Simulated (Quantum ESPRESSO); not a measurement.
# KMnF₃: crystal structure

KMnF₃ (space group Pm3̄m, No. 221), a = 4.188 Å. This is the relaxed structure, by vdW-DF in Quantum ESPRESSO.

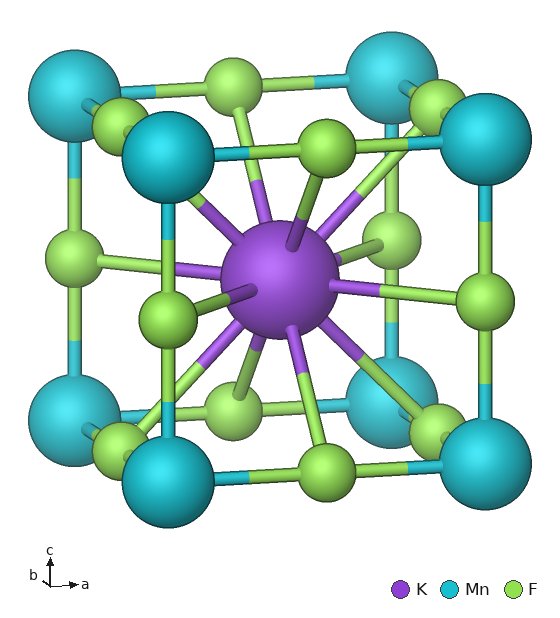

An atom on a face belongs half to this cell, one on an edge a quarter and one at a corner an eighth, since the neighbouring cells share it. That gives:

```
element        place  drawn  share of each  atoms
      K       inside      1              1      1
     Mn  at a corner      8            1/8      1
      F   on an edge     12            1/4      3
```

So the cell holds 1 K, 1 Mn and 3 F, which is one formula unit of KMnF₃.

Its volume is 73.46 Å³ and the atoms in it weigh 151.03 u, so the density is 151.03 × 1.6605 / 73.46 = 3.41 g/cm³.

The run (Quantum ESPRESSO's pw.x, cell relaxation, vdW-DF-cx, spin-polarised, KMnF3, 10 atoms, k-mesh 4×4×4, cutoff 612.3 eV) took 3.9 min on 4 MPI ranks of Arm Neoverse V2, shared host.

[This study's Quantum ESPRESSO runs used version 7.5.]
